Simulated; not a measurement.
# Mg on the Li site in Li₆MgBr₈: how the atoms around it move

Mg on the Li site in Li₆MgBr₈, a crystal with space group Fm3̄m: charge state +1, in a supercell of 60 atoms. The atoms were relaxed with PBEsol.

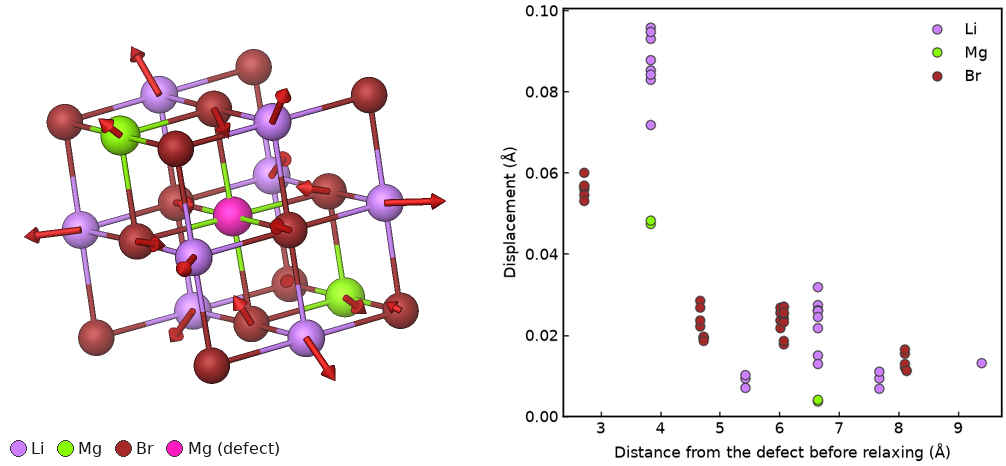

Left: the surroundings of the defect before relaxing, with arrows 16 times as long as the displacements. Right: how far each other atom moves.

The nearest neighbours of the Mg atom are six Br. Their distance from it shrinks from 2.71 to 2.66 Å on average. The largest displacement of another atom is 0.10 Å; beyond 5.4 Å, half the shortest distance between a defect and its periodic image, no atom moves by more than 0.04 Å.

Measured cost: 55 s on 4 threads of Arm Neoverse V1, shared host (relaxation of atoms, PBEsol, Li23Mg5Br32, 60 atoms, charge +1, k-mesh 1×1×1, cutoff 420 eV).
